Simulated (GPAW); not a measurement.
Consider ZnCdSe2 (P3m1).

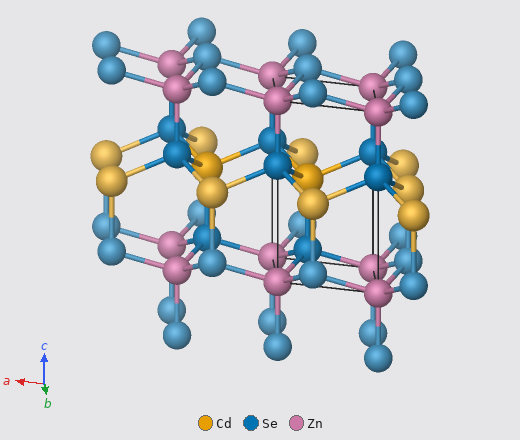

The structure (cadmium orange, selenium blue, zinc pink). 2×1×1 cells are drawn. Some periodic images of atoms are drawn too.

```cif
data_structure
_symmetry_space_group_name_H-M 'P 1'
_symmetry_Int_Tables_number 1
_cell_length_a 4.2250
_cell_length_b 4.2250
_cell_length_c 6.9253
_cell_angle_alpha 90.000
_cell_angle_beta 90.000
_cell_angle_gamma 120.000
_cell_volume 107.06
loop_
_atom_site_label
_atom_site_type_symbol
_atom_site_fract_x
_atom_site_fract_y
_atom_site_fract_z
_atom_site_occupancy
Cd1 Cd 0.66667 0.33333 0.49714 1
Se2 Se 0.00000 0.00000 0.64220 1
Se3 Se 0.66667 0.33333 0.10854 1
Zn4 Zn 0.00000 0.00000 0.00013 1
```

Absorber: atom 2, with 1 Zn at 2.48 Å and 3 Cd at 2.64 Å (distorted tetrahedral, site symmetry 3m). Method: GPAW, LDA, full core hole (charged cell), 12-atom cell with 7.3 Å between holes, 3×3×3 k points, dipole transitions, Gaussian full width 2.33 eV up to 4 eV, rising linearly to 3.5 eV at 25 eV.

Where do the maxima of the Se K edge fall?

Main maxima up to 30 eV above the zero (height): 6.2 eV (1.61), 15.6 eV (1.03) and 24.0 eV (1.08). A K edge sees empty p states on the absorber. 

The Se K spectrum (energy from the lowest empty level; intensity scaled to a mean of 1 over the first 20 eV; polarised curves are means over the symmetry-equivalent atoms):

```
E (eV)  isotropic  ε ⊥ c  ε ∥ c
  -2.0       0.00   0.00   0.00
  -0.5       0.02   0.02   0.02
   1.0       0.31   0.30   0.34
   2.5       1.13   1.10   1.19
   4.0       1.41   1.38   1.47
   5.5       1.56   1.52   1.66
   7.0       1.54   1.50   1.61
   8.5       1.09   1.16   0.94
  10.0       0.76   0.73   0.80
  11.5       0.65   0.56   0.82
  13.0       0.83   0.77   0.95
  14.5       1.00   1.00   1.00
  16.0       1.02   1.02   1.03
  17.5       0.96   0.94   1.01
  19.0       0.85   0.84   0.86
  20.5       0.85   0.85   0.84
  22.0       0.98   0.97   0.98
  23.5       1.07   1.09   1.04
  25.0       1.05   1.10   0.94
  26.5       0.97   0.99   0.91
  28.0       0.97   0.96   0.99
  29.5       1.03   1.07   0.96
  31.0       1.06   1.15   0.87
```

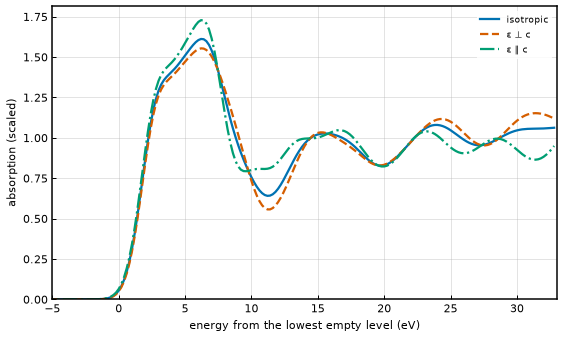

The Se K edge.

The script folds with a Gaussian, whereas the core hole's own line is a Lorentzian, so the onset is too steep and the first peak too high. The crystal has 2 inequivalent Se sites and not all are shown here, while a measurement adds them all. The mesh is coarse (0.35 Å⁻¹ between points), so small maxima may be mesh ripples. Lifetime broadening is put in by hand, and intensities beyond about 20 eV depend on it and on the partial waves. The structure is a computed Materials Project entry and may be a hypothetical form.

Run times and hardware (GPAW, LDA, ZnCdSe2, cutoff 430 eV), all on 4 MPI ranks of Intel Xeon Platinum 8488C (Sapphire Rapids), shared host:

| run | atoms | k-mesh | spectrum's k-mesh | empty bands | core hole | wall time |
| --- | --- | --- | --- | --- | --- | --- |
| SCF | 4 | 7×7×4 | – | – | – | 13 s |
| core-level spectrum | 12 | 3×3×3 | 3×3×3 | 193 | FCH | 2.3 min |

[Banner, clock and machine lines of the logs are left out without a mark of their own.]

[Logs are printed without paths, hosts, clocks, repeated set-up lines and the standing remarks that a program may print on its own settings, such as how far it seeks lower states.]

[Hosts, paths, dates, database ids (printed as entryN), source tags and the programs' standing remarks are cut or masked in the printed files.]

[Lists of maxima count a maximum above −3 eV only where it reaches 4 % of the highest in the window and stands out from its surroundings by 2 % of it (1.5 % where it reaches 55 %); shoulders and weaker maxima are passed over, and of the rest the first, up to two pre-edge ones and the few strongest are named.]
